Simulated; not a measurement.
# The cluster W₂O₆: a spread of methods and bases

Aim: run the cluster W₂O₆ under a spread of inputs, and see what each costs and gives.

Computed with an electronic-structure code, Gaussian basis. Level: the settings change from run to run.

2 further runs of the same task are left out: 2 set aside as unsound or not needed.

## Step 1: The relaxed structure

The structure was relaxed beforehand with PBE-D4/def2-SVP. W takes a core potential in def2 sets; no spin-orbit term is included.

8 atoms, charge 0, spin multiplicity 1.

Atoms are counted from 1 here; the program's logs count them from 0.

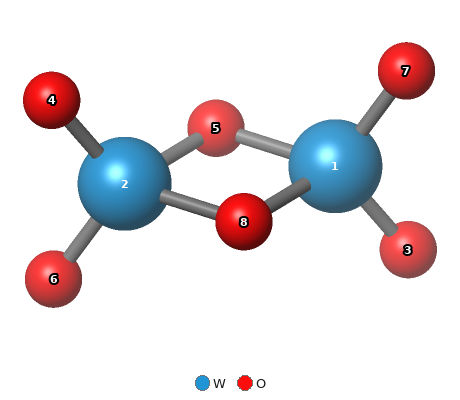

The geometry (tungsten blue, oxygen red); atoms are numbered from 1 in the order of the file.

## Step 2: CAM-B3LYP/def2-TZVPP

Set apart from the defaults: D4 dispersion.

The input, in.yaml:

```yaml
crystal:
  periodic: [false, false, false]
  atoms:
    - {symbol: W, position_ang: [-1.274253, -0.552912, -0.431788]}
    - {symbol: W, position_ang: [1.274208, 0.552906, 0.431806]}
    - {symbol: O, position_ang: [-2.574662, 0.357887, -1.105658]}
    - {symbol: O, position_ang: [2.574743, -0.357929, 1.105395]}
    - {symbol: O, position_ang: [0.480586, -0.186312, -1.179587]}
    - {symbol: O, position_ang: [1.713466, 2.218660, 0.347775]}
    - {symbol: O, position_ang: [-1.713538, -2.218640, -0.347566]}
    - {symbol: O, position_ang: [-0.480559, 0.186351, 1.179613]}
basis:
  gaussian: {orbitals: def2-TZVPP}
hamiltonian: {xc: {name: CAM-B3LYP}, dispersion: d4}
scf: {omitted_lower_state_checks: [starts]}
```

On the command line:

```bash
$ dft run in.yaml --threads 4 --pin off --events-out ev --progress --plain --max-ram 8704MiB
```

The program printed:

```text
Functional definition: CAM-B3LYP
  name "CAM-B3LYP"
  cite "Yanai, Tew & Handy, Chem. Phys. Lett. 393, 51 (2004) doi:10.1016/j.cplett.2004.06.011"
  cite "Iikura, Tsuneda, Yanai & Hirao, J. Chem. Phys. 115, 3540 (2001) doi:10.1063/1.1383587"
  cite "Becke, Phys. Rev. A 38, 3098 (1988) doi:10.1103/PhysRevA.38.3098"
  cite "Lee, Yang & Parr, Phys. Rev. B 37, 785 (1988) doi:10.1103/PhysRevB.37.785"
  cite "Vosko, Wilk & Nusair, Can. J. Phys. 58, 1200 (1980) doi:10.1139/p80-159"
  parameter alpha = 0.19
  parameter beta = 0.46
  parameter omega = 0.33/bohr
  parameter ac = 0.81
  # Exact exchange under (alpha + beta erf(omega r))/r, Becke's under what is left of 1/r.
  exchange = (1 - alpha - beta)*b88_x + beta*b88_x_sr(omega) + alpha*exact_x + beta*exact_x_lr(omega)
  correlation = (1 - ac)*vwn5_c + ac*lyp_c
these checks for a lower state are left out or cut short: starts
1640 factors; their error is unknown
340 factors; integrals over basis functions are off by at most 8.2e-6 eV
mean field evaluation 1: about -15900.9003 eV, gradient 1.6e2 eV
mean field evaluation 2: about -15509.7602 eV, gradient 4.8e2 eV
mean field evaluation 4: about -15937.6781 eV, gradient 5.1e1 eV
mean field evaluation 8: about -15941.7375 eV, gradient 2.1e-1 eV
mean field evaluation 16: about -15941.7699 eV, gradient 1.4e-3 eV
mean field -15941.76990905 eV, -585.8492384379 hartree, gradient 6.5e-5 eV, S^2 0.000000; 0 other end points of the search recorded, 0 dependent functions left out
reference -15941.77004630 eV, -585.8492434815 hartree; 38, 38 occupied and 260, 260 virtual orbitals, 1640 factors
Total energy: -15942.05306863 eV, -585.8596443605 hartree
Checks for a lower state left out: starts
```

It took 4.1 s on 4 threads of Intel Xeon 6975P-C, shared host; peak memory 0.91 GiB.

## Step 3: wB97/def2-TZVPP

Options: charge +1, multiplicity 2, a point charge of 0.50 e beside it.

Changes to in.yaml since step 2:

```diff
@@ -12,4 +12,6 @@
 basis:
-  gaussian: {orbitals: def2-TZVPP}
-hamiltonian: {xc: {name: CAM-B3LYP}, dispersion: d4}
+  gaussian: {orbitals: def2-TZVPP, point_charges: [{charge: 0.50, position_ang: [7.432, -0.320, 0.702]}]}
+total_charge: 1
+magnetization: {spin_polarized: true, initial_magnetization: 1}
+hamiltonian: {xc: {name: wB97}}
 scf: {omitted_lower_state_checks: [starts]}
```

Launched as before.

The program printed (excerpt; [...] marks lines left out):

```text
Functional definition: wB97
  name "wB97"
  cite "Chai & Head-Gordon, J. Chem. Phys. 128, 084106 (2008) doi:10.1063/1.2834918"
  cite "Becke, J. Chem. Phys. 107, 8554 (1997) doi:10.1063/1.475007"
[...]
  # The coefficients of nought are those of the uniform gas.
[...]
      + integral(e_c_pw_opposite_spin*poly(b97_u_opposite, 1, cos1, cos2, cos3, cos4))
[...]
1576 factors; their error is unknown
436 factors; integrals over basis functions are off by at most 1.3e-5 eV
[...]
mean field -15933.09633972 eV, -585.5304906442 hartree, gradient 3.7e-5 eV, S^2 0.819170; 0 other end points of the search recorded, 0 dependent functions left out
reference -15933.09632857 eV, -585.5304902344 hartree; 38, 37 occupied and 260, 261 virtual orbitals, 1576 factors
Total energy: -15933.09632857 eV, -585.5304902344 hartree
Checks for a lower state left out: starts
```

Wall time 36 s (4 threads of Intel Xeon 6975P-C, shared host); peak memory 1.8 GiB.

⟨S²⟩ 0.819.

## Step 4: B3LYP5/def2-mTZVPP

This run has atoms shaken by 0.15 Å, a grid of angular degree 47.

The input, in.yaml:

```yaml
crystal:
  periodic: [false, false, false]
  atoms:
    - {symbol: W, position_ang: [-1.381727, -0.296078, -0.699476]}
    - {symbol: W, position_ang: [1.014194, 0.699330, 0.401558]}
    - {symbol: O, position_ang: [-2.570485, 0.390256, -1.120530]}
    - {symbol: O, position_ang: [2.299650, -0.473560, 0.879540]}
    - {symbol: O, position_ang: [0.502934, 0.109745, -1.213620]}
    - {symbol: O, position_ang: [1.401677, 2.414955, 0.499070]}
    - {symbol: O, position_ang: [-1.673285, -2.149609, -0.233441]}
    - {symbol: O, position_ang: [-0.410964, 0.207404, 1.268562]}
basis:
  gaussian: {orbitals: def2-mTZVPP, final_grid: {core_spheres: 20, valence_spheres: 16, degree: 47}}
hamiltonian: {xc: {name: B3LYP5}}
```

Same command.

The program printed:

```text
Functional definition: B3LYP5
  name "B3LYP5"
  cite "Stephens, Devlin, Chabalowski & Frisch, J. Phys. Chem. 98, 11623 (1994) doi:10.1021/j100096a001"
  cite "Becke, Phys. Rev. A 38, 3098 (1988) doi:10.1103/PhysRevA.38.3098"
  cite "Lee, Yang & Parr, Phys. Rev. B 37, 785 (1988) doi:10.1103/PhysRevB.37.785"
  cite "Vosko, Wilk & Nusair, Can. J. Phys. 58, 1200 (1980) doi:10.1139/p80-159"
  parameter a0 = 0.2
  parameter ax = 0.72
  parameter ac = 0.81
  exchange = (1 - a0 - ax)*slater_x + ax*b88_x + a0*exact_x
  correlation = (1 - ac)*vwn5_c + ac*lyp_c
1666 factors; their error is unknown
mean field evaluation 1: about -15885.3551 eV, gradient 1.6e2 eV
mean field evaluation 2: about -15207.5468 eV, gradient 5.0e2 eV
mean field evaluation 4: about -15876.2284 eV, gradient 1.5e2 eV
mean field evaluation 8: about -15932.6295 eV, gradient 1.6e0 eV
mean field -15932.73437880 eV, -585.5171888256 hartree, gradient 2.2e-5 eV, S^2 0.000000; 0 other end points of the search recorded, 0 dependent functions left out
reference -15932.73466492 eV, -585.5171993406 hartree; 38, 38 occupied and 178, 178 virtual orbitals, 1666 factors
Total energy: -15932.73466492 eV, -585.5171993406 hartree
```

It took 4.2 s on 4 threads of Intel Xeon 6975P-C, shared host; peak memory 0.63 GiB.

## Step 5: wPBEh/def2-TZVPP

The input, in.yaml:

```yaml
crystal:
  periodic: [false, false, false]
  atoms:
    - {symbol: W, position_ang: [-1.274253, -0.552912, -0.431788]}
    - {symbol: W, position_ang: [1.274208, 0.552906, 0.431806]}
    - {symbol: O, position_ang: [-2.574662, 0.357887, -1.105658]}
    - {symbol: O, position_ang: [2.574743, -0.357929, 1.105395]}
    - {symbol: O, position_ang: [0.480586, -0.186312, -1.179587]}
    - {symbol: O, position_ang: [1.713466, 2.218660, 0.347775]}
    - {symbol: O, position_ang: [-1.713538, -2.218640, -0.347566]}
    - {symbol: O, position_ang: [-0.480559, 0.186351, 1.179613]}
basis:
  gaussian: {orbitals: def2-TZVPP}
hamiltonian: {xc: {name: wPBEh}}
scf: {omitted_lower_state_checks: [starts]}
output: {forces: true}
```

Same command.

The program printed (excerpt; [...] marks lines left out):

```text
Functional definition: wPBEh
  name "wPBEh"
  cite "Heyd, Scuseria & Ernzerhof, J. Chem. Phys. 118, 8207 (2003) doi:10.1063/1.1564060"
  cite "Krukau, Vydrov, Izmaylov & Scuseria, J. Chem. Phys. 125, 224106 (2006) doi:10.1063/1.2404663"
  cite "Heyd & Scuseria, J. Chem. Phys. 120, 7274 (2004) doi:10.1063/1.1668634"
  cite "Ernzerhof & Perdew, J. Chem. Phys. 109, 3313 (1998) doi:10.1063/1.476928"
  cite "Perdew, Burke & Ernzerhof, Phys. Rev. Lett. 77, 3865 (1996) doi:10.1103/PhysRevLett.77.3865"
  parent pbe
[...]
1706 factors; their error is unknown
109 factors; integrals over basis functions are off by at most 3.0e-7 eV
[...]
mean field -15936.00842128 eV, -585.6375076674 hartree, gradient 5.8e-5 eV, S^2 0.000000; 0 other end points of the search recorded, 0 dependent functions left out
[...]
reference -15936.00846711 eV, -585.6375093520 hartree; 38, 38 occupied and 260, 260 virtual orbitals, 1706 factors
Total energy: -15936.00846711 eV, -585.6375093520 hartree
Atom 0 at    -1.274253    -0.552912    -0.431788 Å, force    -0.682467    -0.296214    -0.231768 eV/Å
Atom 1 at     1.274208     0.552906     0.431806 Å, force     0.684862     0.297275     0.231812 eV/Å
Atom 2 at    -2.574662     0.357887    -1.105658 Å, force     1.148038    -0.721075     0.582101 eV/Å
Atom 3 at     2.574743    -0.357929     1.105395 Å, force    -1.148420     0.720947    -0.581423 eV/Å
Atom 4 at     0.480586    -0.186312    -1.179587 Å, force    -0.301988     0.116385     0.738977 eV/Å
Atom 5 at     1.713466     2.218660     0.347775 Å, force    -0.436470    -1.408785     0.044401 eV/Å
Atom 6 at    -1.713538    -2.218640    -0.347566 Å, force     0.436350     1.408609    -0.044908 eV/Å
Atom 7 at    -0.480559     0.186351     1.179613 Å, force     0.300096    -0.117142    -0.739192 eV/Å
Dipole moment:    -0.000198    -0.000066     0.000005 e Å
Checks for a lower state left out: starts
```

Wall time 6 s (4 threads of Intel Xeon 6975P-C, shared host); peak memory 1.2 GiB.

Largest force 1.476 eV/Å, dipole 0.00 D.

## Step 6: LC-wPBE/def2-SVPD

This run has charge +1, multiplicity 2, coordinates scaled by 1.12.

The input, in.yaml:

```yaml
crystal:
  periodic: [false, false, false]
  atoms:
    - {symbol: W, position_ang: [-1.427164, -0.619262, -0.483602]}
    - {symbol: W, position_ang: [1.427112, 0.619255, 0.483623]}
    - {symbol: O, position_ang: [-2.883621, 0.400833, -1.238337]}
    - {symbol: O, position_ang: [2.883712, -0.400880, 1.238043]}
    - {symbol: O, position_ang: [0.538256, -0.208669, -1.321137]}
    - {symbol: O, position_ang: [1.919082, 2.484899, 0.389508]}
    - {symbol: O, position_ang: [-1.919162, -2.484877, -0.389274]}
    - {symbol: O, position_ang: [-0.538227, 0.208713, 1.321166]}
basis:
  gaussian: {orbitals: def2-SVPD}
total_charge: 1
magnetization: {spin_polarized: true, initial_magnetization: 1}
hamiltonian: {xc: {name: LC-wPBE}}
output: {forces: true}
```

Launched as before.

The program printed (excerpt; [...] marks lines left out):

```text
Functional definition: LC-wPBE
  name "LC-wPBE"
  cite "Vydrov & Scuseria, J. Chem. Phys. 125, 234109 (2006) doi:10.1063/1.2409292"
  cite "Heyd & Scuseria, J. Chem. Phys. 120, 7274 (2004) doi:10.1063/1.1668634"
  cite "Ernzerhof & Perdew, J. Chem. Phys. 109, 3313 (1998) doi:10.1063/1.476928"
  cite "Perdew, Burke & Ernzerhof, Phys. Rev. Lett. 77, 3865 (1996) doi:10.1103/PhysRevLett.77.3865"
  parent pbe
[...]
1742 factors; their error is unknown
724 factors; integrals over basis functions are off by at most 3.1e-5 eV
[...]
mean field -15906.13705444 eV, -584.5397551837 hartree, gradient 2.6e-6 eV, S^2 1.024574; 6 other end points of the search recorded, 0 dependent functions left out
[...]
reference -15906.13705445 eV, -584.5397551842 hartree; 38, 37 occupied and 170, 171 virtual orbitals, 1742 factors
Total energy: -15906.13705445 eV, -584.5397551842 hartree
Atom 0 at    -1.427164    -0.619262    -0.483602 Å, force    -5.407804    -2.346809    -1.833427 eV/Å
Atom 1 at     1.427112     0.619255     0.483623 Å, force    -2.599223    -1.127929    -0.880766 eV/Å
Atom 2 at    -2.883621     0.400833    -1.238337 Å, force     7.410963    -5.069145     3.821296 eV/Å
Atom 3 at     2.883712    -0.400880     1.238043 Å, force    -4.477433     3.617839    -2.394989 eV/Å
Atom 4 at     0.538256    -0.208669    -1.321137 Å, force    -0.290529     1.644798     5.922390 eV/Å
Atom 5 at     1.919082     2.484899     0.389508 Å, force    -1.230706    -6.094523     0.460680 eV/Å
Atom 6 at    -1.919162    -2.484877    -0.389274 Å, force     2.574418     9.402239    -0.436830 eV/Å
Atom 7 at    -0.538227     0.208713     1.321166 Å, force     4.020315    -0.026470    -4.658353 eV/Å
Dipole moment:     1.063022     0.461293     0.360307 e Å
```

It took 25 s on 4 threads of Intel Xeon 6975P-C, shared host; peak memory 1.3 GiB.

Largest force 9.758 eV/Å, ⟨S²⟩ 1.025. The spin excess of 0.27 shows a contaminated determinant.

## Step 7: PBE/def2-SVP

Options: D4 dispersion, the search for lower states set to off.

The input, in.yaml:

```yaml
crystal:
  periodic: [false, false, false]
  atoms:
    - {symbol: W, position_ang: [-1.274253, -0.552912, -0.431788]}
    - {symbol: W, position_ang: [1.274208, 0.552906, 0.431806]}
    - {symbol: O, position_ang: [-2.574662, 0.357887, -1.105658]}
    - {symbol: O, position_ang: [2.574743, -0.357929, 1.105395]}
    - {symbol: O, position_ang: [0.480586, -0.186312, -1.179587]}
    - {symbol: O, position_ang: [1.713466, 2.218660, 0.347775]}
    - {symbol: O, position_ang: [-1.713538, -2.218640, -0.347566]}
    - {symbol: O, position_ang: [-0.480559, 0.186351, 1.179613]}
basis:
  gaussian: {orbitals: def2-SVP}
hamiltonian: {xc: {name: PBE}, dispersion: d4}
scf: {lower_state_search: off}
```

Launched as before.

The program printed (excerpt; [...] marks lines left out):

```text
Functional definition: PBE
  name "PBE"
  cite "Perdew, Burke & Ernzerhof, Phys. Rev. Lett. 77, 3865 (1996) doi:10.1103/PhysRevLett.77.3865"
  parent pbe
[...]
1472 factors; their error is unknown
[...]
mean field -15923.61619301 eV, -585.1821016784 hartree, gradient 4.6e-6 eV, S^2 0.000000; 0 other end points of the search recorded, 0 dependent functions left out
reference -15923.61626678 eV, -585.1821043895 hartree; 38, 38 occupied and 110, 110 virtual orbitals, 1472 factors
Total energy: -15923.93051028 eV, -585.1936526251 hartree
Checks for a lower state left out: stability, starts, cluster_reference, orbital_swaps, neighbouring_geometries, increment
```

Wall time 0.8 s (4 threads of Intel Xeon 6975P-C, shared host).

## Step 8: HSE06/def2-SVP

This run has atoms shaken by 0.03 Å, the search for lower states set to light.

The input, in.yaml:

```yaml
crystal:
  periodic: [false, false, false]
  atoms:
    - {symbol: W, position_ang: [-1.268566, -0.502890, -0.479871]}
    - {symbol: W, position_ang: [1.265710, 0.536129, 0.391007]}
    - {symbol: O, position_ang: [-2.559572, 0.396916, -1.087102]}
    - {symbol: O, position_ang: [2.575080, -0.330822, 1.132890]}
    - {symbol: O, position_ang: [0.501559, -0.224418, -1.172259]}
    - {symbol: O, position_ang: [1.706272, 2.201872, 0.417065]}
    - {symbol: O, position_ang: [-1.708035, -2.169135, -0.336780]}
    - {symbol: O, position_ang: [-0.466881, 0.189658, 1.144362]}
basis:
  gaussian: {orbitals: def2-SVP}
hamiltonian: {xc: {name: HSE06}}
scf: {lower_state_search: light}
output: {forces: true}
```

The command is unchanged.

The program printed (excerpt; [...] marks lines left out):

```text
Functional definition: HSE06
  name "HSE06"
  cite "Heyd, Scuseria & Ernzerhof, J. Chem. Phys. 118, 8207 (2003) doi:10.1063/1.1564060"
  cite "Krukau, Vydrov, Izmaylov & Scuseria, J. Chem. Phys. 125, 224106 (2006) doi:10.1063/1.2404663"
  cite "Heyd & Scuseria, J. Chem. Phys. 120, 7274 (2004) doi:10.1063/1.1668634"
  cite "Ernzerhof & Perdew, J. Chem. Phys. 109, 3313 (1998) doi:10.1063/1.476928"
  cite "Perdew, Burke & Ernzerhof, Phys. Rev. Lett. 77, 3865 (1996) doi:10.1103/PhysRevLett.77.3865"
  parent pbe
[...]
  # The whole range is PBE's own exchange, as in plane waves. The composition of these papers is wPBEh.
[...]
1390 factors; integrals over basis functions are off by at most 7.4e-4 eV
104 factors; integrals over basis functions are off by at most 1.4e-6 eV
[...]
mean field -15917.64267929 eV, -584.9625790981 hartree, gradient 1.2e-5 eV, S^2 0.000000; 0 other end points of the search recorded, 0 dependent functions left out
[...]
reference -15917.64275541 eV, -584.9625818956 hartree; 38, 38 occupied and 110, 110 virtual orbitals, 1390 factors
Total energy: -15917.64275541 eV, -584.9625818956 hartree
Atom 0 at    -1.268566    -0.502890    -0.479871 Å, force     0.120657    -2.337478     1.119931 eV/Å
Atom 1 at     1.265710     0.536129     0.391007 Å, force     2.764257     0.699726     2.155302 eV/Å
Atom 2 at    -2.559572     0.396916    -1.087102 Å, force    -0.657237     0.541036    -0.451997 eV/Å
Atom 3 at     2.575080    -0.330822     1.132890 Å, force    -1.562084     0.638839    -0.898959 eV/Å
Atom 4 at     0.501559    -0.224418    -1.172259 Å, force    -0.232879     0.102195    -0.744046 eV/Å
Atom 5 at     1.706272     2.201872     0.417065 Å, force    -0.577490    -1.054765    -0.370379 eV/Å
Atom 6 at    -1.708035    -2.169135    -0.336780 Å, force     0.245147     1.447872    -0.225772 eV/Å
Atom 7 at    -0.466881     0.189658     1.144362 Å, force    -0.100371    -0.037425    -0.584080 eV/Å
Dipole moment:    -0.077928     0.009231    -0.211834 e Å
```

Run time: 2.2 s. Hardware: 4 threads of Intel Xeon 6975P-C, shared host.

Largest force 3.574 eV/Å, dipole 1.09 D.

## Step 9: All runs side by side

```csv
level,charge,multiplicity,geometry,functions,energy (eV),time
CAM-B3LYP/def2-TZVPP,0,1,relaxed,298,-15942.053,4.1 s
wB97/def2-TZVPP,1,2,"relaxed, point charge",298,-15933.096,36 s
B3LYP5/def2-mTZVPP,0,1,shaken,216,-15932.735,4.2 s
wPBEh/def2-TZVPP,0,1,relaxed,298,-15936.008,6 s
LC-wPBE/def2-SVPD,1,2,scaled,208,-15906.137,25 s
PBE/def2-SVP,0,1,relaxed,148,-15923.931,0.8 s
HSE06/def2-SVP,0,1,shaken,148,-15917.643,2.2 s
```

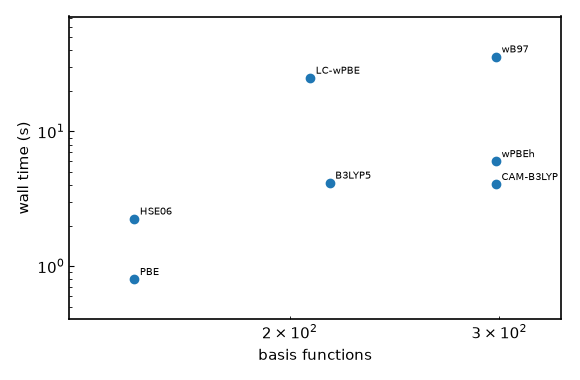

Wall time against the number of basis functions (shared host).

## Step 10: Results

| quantity | value |
| --- | --- |
| runs | 7 |
| quickest | PBE/def2-SVP, 0.8 s |
| slowest | wB97/def2-TZVPP, 36 s |
| spread of total energies, same state and geometry | 18.1 eV |

In words: Run time spans a factor of 45, from PBE/def2-SVP to wB97/def2-TZVPP. The jobs differ in tasks and options as well as level. The totals spread over 18 eV; they can't be compared across methods or bases. At the PBE-D4/def2-SVP geometry and in the same state, runs without warnings or point charges leave forces up to 1.48 eV/Å (wPBEh/def2-TZVPP), against 3.6 eV/Å where the atoms were moved.
